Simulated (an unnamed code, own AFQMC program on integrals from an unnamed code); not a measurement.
# CuCl (quintet): quantum Monte Carlo beside coupled cluster, def2-TZVP, part 2 of 2

unnamed code, Gaussian basis, and an in-house AFQMC program on its integrals; all values are calculated; def2-TZVP, frozen cores. The steps go on from the part before.

## 8. wB97M-V (unrestricted)

in.yaml reads:

```yaml
crystal:
  periodic: [false, false, false]
  atoms:
    - {symbol: Cu, position_ang: [0.000000, 0.000000, 0.000000]}
    - {symbol: Cl, position_ang: [0.000000, 0.000000, 2.140600]}
basis:
  gaussian: {orbitals: def2-TZVP}
magnetization: {spin_polarized: true, initial_magnetization: 4}
hamiltonian: {xc: {name: wB97M-V}}
output: {orbitals: {seedname: orbitals}}
```

Launch:

```bash
$ dft run in.yaml --threads 1 --pin off --events-out ev --progress --plain --max-ram 5120MiB --backend cpu
```

Output, cut to the lines that bear on the results:

```text
Functional definition: wB97M-V
  name "wB97M-V"
  cite "Mardirossian & Head-Gordon, J. Chem. Phys. 144, 214110 (2016) doi:10.1063/1.4952647"
  cite "Becke, J. Chem. Phys. 107, 8554 (1997) doi:10.1063/1.475007"
  cite "Vydrov & Van Voorhis, J. Chem. Phys. 133, 244103 (2010) doi:10.1063/1.3521275"
  # Of w^i u^j: cxij and so on, Table III.
[...]
  gx(w, u) = 1 - cx + cx01*u + cx10*w
  gss(w, u) = css00 + css04*u^4 + css10*w + css20*w^2 + css43*w^4*u^3
  gos(w, u) = cos00 + cos10*w + (cos20 + cos21*u)*w^2 + (cos60 + cos61*u)*w^6
[...]
      + integral(e_c_pw_mod_opposite_spin*gos(b97_w_opposite, b97_u_opposite)) + vv10(b, c)
683 factors; integrals over basis functions are off by at most 1.1e-3 eV
118 factors; integrals over basis functions are off by at most 7.2e-5 eV
[...]
mean field -57151.35164402 eV, -2100.2734343403 hartree, gradient 5.0e-6 eV, S^2 6.003024; 7 other end points of the search recorded, 0 dependent functions left out
reference -57151.35168531 eV, -2100.2734358575 hartree; 25, 21 occupied and 57, 61 virtual orbitals, 683 factors
Total energy: -57151.35168531 eV, -2100.2734358575 hartree
```

Wall time 1.9 min (1 thread of AMD EPYC 7R13 (Zen 3), shared host); peak memory 1.7 GiB.

From the report: ⟨S²⟩ of the determinant 6.003 (pure quintet: 6.00).

## 9. B2PLYP (unrestricted)

in.yaml, as its differences from that of step 8:

```diff
@@ -8,3 +8,3 @@
 magnetization: {spin_polarized: true, initial_magnetization: 4}
-hamiltonian: {xc: {name: wB97M-V}}
-output: {orbitals: {seedname: orbitals}}
+hamiltonian: {xc: {name: B2PLYP}}
+correlation: {electrons: outside_noble_gas}
```

Launched as before.

Output, cut to the lines that bear on the results:

```text
Functional definition: B2PLYP
  name "B2PLYP"
  cite "Grimme, J. Chem. Phys. 124, 034108 (2006) doi:10.1063/1.2148954"
  cite "Becke, Phys. Rev. A 38, 3098 (1988) doi:10.1103/PhysRevA.38.3098"
  cite "Lee, Yang & Parr, Phys. Rev. B 37, 785 (1988) doi:10.1103/PhysRevB.37.785"
[...]
683 factors; integrals over basis functions are off by at most 1.1e-3 eV
[...]
mean field -57138.49945813 eV, -2099.8011252202 hartree, gradient 7.3e-6 eV, S^2 6.006981; 13 other end points of the search recorded, 0 dependent functions left out
14 core orbitals not correlated: weight in the atoms' cores, before any rotation towards them, 1.000 or more for the frozen orbitals, at most 0.000 for the correlated occupied ones
reference -57138.49958304 eV, -2099.8011298105 hartree; 11, 7 occupied and 57, 61 virtual orbitals, 683 factors
second order -15.47248411 eV of doubles, -0.00000000 eV of singles
Total energy: -57142.67715375 eV, -2099.9546527025 hartree
```

It took 43 s on 1 thread of AMD EPYC 7R13 (Zen 3), shared host; peak memory 1.7 GiB.

From the report: ⟨S²⟩ of the determinant 6.007 (pure quintet: 6.00).

## 10. Phaseless AFQMC, CISD trial on UHF

It reads the integrals that the CCSD(T) run on this determinant wrote.

Launch:

```bash
$ afqmc ham --method phaseless --trial cisd --walkers 4000 --populations 20 --least-time 60 --time-step 0.005 --steps-per-block 50 --equilibration-blocks 40 --max-blocks 4000 --target-error 0.00026 --factor-cut 1e-05 --start spin_pure --seed 288 --release-times 0.24,0.5,1 --release-step 0.02 --release-every 4 --taylor-order 6
```

Output:

```text
orbitals 68  electrons 11 7  factors 535 of 683
reference energy -2098.22777325 Eh
CCSD correlation -0.47149207 Eh in 29 cycles, weight of the determinant in the CISD state 0.8639
energy of the start -2098.698551 Eh
 block  time / (1/Eh)  mean weight  energy / Eh
     1     0.250  0.9996  -2098.695011
     2     0.500  0.9998  -2098.700841
     3     0.750  0.9999  -2098.705562
     4     1.000  0.9999  -2098.707823
     5     1.250  0.9998  -2098.710497
     6     1.500  1.0004  -2098.711673
     7     1.750  1.0002  -2098.711461
     8     2.000  0.9996  -2098.711485
     9     2.250  0.9999  -2098.710916
    10     2.500  0.9995  -2098.711534
    13     3.250  1.0002  -2098.711799
    16     4.000  0.9997  -2098.712766
    19     4.750  1.0001  -2098.713887
    22     5.500  1.0000  -2098.714366
    25     6.250  1.0002  -2098.713947
    28     7.000  0.9998  -2098.713365
    31     7.750  0.9996  -2098.713625
    34     8.500  0.9999  -2098.711658
    37     9.250  0.9993  -2098.712383
    40    10.000  1.0003  -2098.714142
    43    10.750  1.0000  -2098.713621
    46    11.500  0.9998  -2098.713699
    49    12.250  0.9991  -2098.715255
    52    13.000  1.0005  -2098.716215
    55    13.750  0.9998  -2098.714729
    58    14.500  0.9995  -2098.712471
    61    15.250  1.0000  -2098.716606
    64    16.000  0.9995  -2098.714145
    67    16.750  1.0003  -2098.712639
    70    17.500  0.9993  -2098.711800
    73    18.250  1.0005  -2098.713381
    76    19.000  0.9994  -2098.712714
    79    19.750  1.0006  -2098.713661
    82    20.500  1.0002  -2098.715368
    85    21.250  0.9999  -2098.712673
    88    22.000  0.9998  -2098.713357
    91    22.750  1.0009  -2098.715614
    94    23.500  1.0005  -2098.713293
    97    24.250  0.9996  -2098.713726
   100    25.000  1.0000  -2098.716533
   103    25.750  0.9997  -2098.711934
   106    26.500  0.9993  -2098.712991
   109    27.250  1.0003  -2098.716422
   112    28.000  1.0007  -2098.713339
   115    28.750  1.0001  -2098.710818
   118    29.500  1.0002  -2098.718153
error from the spread of 20 populations
released: time / (1/Eh)  energy / Eh  error  mean overlap
  0.24  -2098.714506  0.000249  0.9992
  0.50  -2098.714328  0.000333  1.0027
  1.00  -2098.716171  0.000397  0.9989
energy -2098.713722 +/- 0.000216 Eh
```

Hardware: 1 × NVIDIA H100 80GB HBM3 with 2 threads of AMD EPYC 7R13 (Zen 3), shared host.

Energy -57108.9097 ± 0.0059 eV. Caveats: constraint bias not in the error.

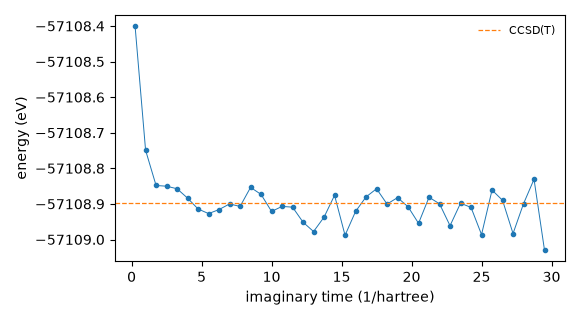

Block energies along the walk.

## 11. Phaseless AFQMC, single-determinant trial on UHF

It reads the integrals that the CCSD(T) run on this determinant wrote.

Launch:

```bash
$ afqmc ham --method phaseless --trial hf --walkers 4000 --populations 20 --least-time 40 --time-step 0.005 --steps-per-block 20 --equilibration-blocks 160 --max-blocks 4000 --target-error 0.0013 --factor-cut 1e-05 --start spin_pure --seed 4145 --taylor-order 6
```

Output:

```text
orbitals 68  electrons 11 7  factors 535 of 683
reference energy -2098.22777325 Eh
CCSD correlation -0.47149207 Eh in 29 cycles, weight of the determinant in the CISD state 0.8639
energy of the start -2098.227963 Eh
 block  time / (1/Eh)  mean weight  energy / Eh
     1     0.100  1.0044  -2098.437424
     2     0.200  1.0046  -2098.530786
     3     0.300  1.0038  -2098.579498
     4     0.400  1.0029  -2098.605120
     5     0.500  1.0024  -2098.626282
     6     0.600  1.0021  -2098.648506
     7     0.700  1.0016  -2098.659172
     8     0.800  1.0017  -2098.675002
     9     0.900  1.0007  -2098.683268
    10     1.000  1.0009  -2098.687252
    13     1.300  1.0002  -2098.689971
    19     1.900  1.0005  -2098.711407
    25     2.500  1.0003  -2098.716901
    31     3.100  0.9999  -2098.706828
    37     3.700  1.0004  -2098.711312
    43     4.300  0.9997  -2098.717608
    49     4.900  1.0007  -2098.712673
    55     5.500  1.0000  -2098.710910
    61     6.100  1.0001  -2098.716084
    67     6.700  1.0005  -2098.715856
    73     7.300  0.9993  -2098.710683
    79     7.900  1.0004  -2098.714266
    85     8.500  0.9999  -2098.718034
    91     9.100  1.0007  -2098.709360
    97     9.700  0.9994  -2098.720514
   103    10.300  0.9996  -2098.715481
   109    10.900  0.9999  -2098.708345
   115    11.500  0.9992  -2098.705009
   121    12.100  0.9998  -2098.710748
   127    12.700  0.9992  -2098.722568
   133    13.300  1.0007  -2098.707941
   139    13.900  1.0006  -2098.706356
   145    14.500  1.0000  -2098.708310
   151    15.100  1.0010  -2098.704377
   157    15.700  1.0006  -2098.712265
   163    16.300  1.0001  -2098.707280
   169    16.900  1.0005  -2098.707640
   175    17.500  1.0002  -2098.706191
   181    18.100  1.0016  -2098.719948
   187    18.700  0.9991  -2098.708799
   193    19.300  0.9991  -2098.702391
   199    19.900  1.0002  -2098.702790
   205    20.500  0.9993  -2098.710466
   211    21.100  0.9989  -2098.704054
   217    21.700  1.0009  -2098.717442
   223    22.300  0.9997  -2098.708057
   229    22.900  1.0000  -2098.705681
   235    23.500  0.9999  -2098.720293
error from the spread of 20 populations
energy -2098.710514 +/- 0.001198 Eh
```

Energy -57108.8224 ± 0.0326 eV. Caveats: constraint bias not in the error.

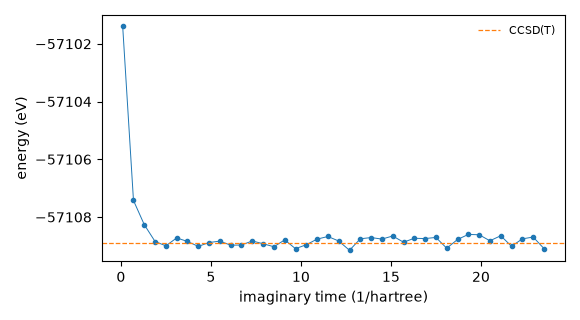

Block energies along the walk.

## 12. Free-projection AFQMC, CISD trial on UHF

It reads the integrals that the CCSD(T) run on this determinant wrote.

Launch:

```bash
$ afqmc ham --method free --trial cisd --walkers 4000 --time-step 0.03 --max-blocks 4000 --target-error 0.00052 --factor-cut 1e-05 --seed 8710 --times 0,0.21,0.42,0.81,1.2,1.8,2.4,3 --taylor-order 8
```

Output:

```text
orbitals 68  electrons 11 7  factors 535 of 683
reference energy -2098.22777325 Eh
CCSD correlation -0.47149207 Eh in 29 cycles, weight of the determinant in the CISD state 0.8639
repeat  energy at the last time / Eh  error
    10  -2098.714868  0.000785
    20  -2098.714895  0.000473
    30  -2098.714857  0.000453
time / (1/Eh)  energy / Eh  error  mean overlap
  0.00  -2098.699189  0.000108  1.1574
  0.21  -2098.707800  0.000107  1.1551
  0.42  -2098.710555  0.000114  1.1557
  0.81  -2098.712951  0.000136  1.1517
  1.20  -2098.713835  0.000190  1.1521
  1.80  -2098.714860  0.000199  1.1542
  2.40  -2098.714563  0.000308  1.1520
  3.00  -2098.714851  0.000438  1.1595
energy -2098.714851 +/- 0.000438 Eh
```

Hardware: 1 × NVIDIA H100 80GB HBM3 with 2 threads of AMD EPYC 7R13 (Zen 3), shared host.

Energy -57108.9404 ± 0.0119 eV. Caveats: remainder of the start not in the error.

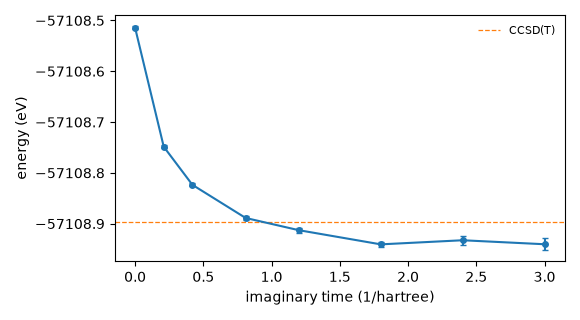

Energy against projection time, with error bars.

## 13. AFQMC on the ladder

On the UHF determinant, counted from CCSDT(Q) (a yardstick, not exact):

```csv
level,energy (eV),from CCSDT(Q) (meV),statistical error (meV)
HF,-57095.6864,+13314.1,
MP2,-57108.3821,+618.4,
CCSD,-57108.5163,+484.2,
CCSD(T),-57108.8965,+104.0,
CCSDT(Q),-57109.0005,0.0,
"Phaseless AFQMC, CISD trial, step 0.005, 4000 walkers",-57108.9097,+90.8,5.9
"Phaseless AFQMC, single-determinant trial, step 0.005, 4000 walkers",-57108.8224,+178.1,32.6
"Free-projection AFQMC, CISD trial, step 0.03, 4000 walkers",-57108.9404,+60.0,11.9
```

The functionals' totals stand on their own zeros and serve differences with other points: PBE -57142.974 eV; r2SCAN -57153.814 eV; PBE0 -57144.090 eV; B3LYP -57156.364 eV; wB97M-V -57151.352 eV; B2PLYP -57142.677 eV.

## 14. Summary of results

What follows sums up all 2 parts.

| quantity | value |
| --- | --- |
| CCSD(T) on UHF from CCSDT(Q) | +104.0 meV |
| Phaseless AFQMC, CISD trial on UHF from CCSDT(Q) | +90.8 ± 5.9 meV |
| Phaseless AFQMC, single-determinant trial on UHF from CCSDT(Q) | +178.1 ± 32.6 meV |
| Free-projection AFQMC, CISD trial on UHF from CCSDT(Q) | +60.0 ± 11.9 meV |

In words: On UHF the phaseless walk with the CISD trial lies +90.8 meV from CCSDT(Q), 15 times its error bar. Free projection has no constraint; at the last time it gives +60.0 ± 11.9 meV, and from a start that isn't spin pure other spins can mix in. Error bars are statistical and leave out the constraint, the time step and what remains of the start.
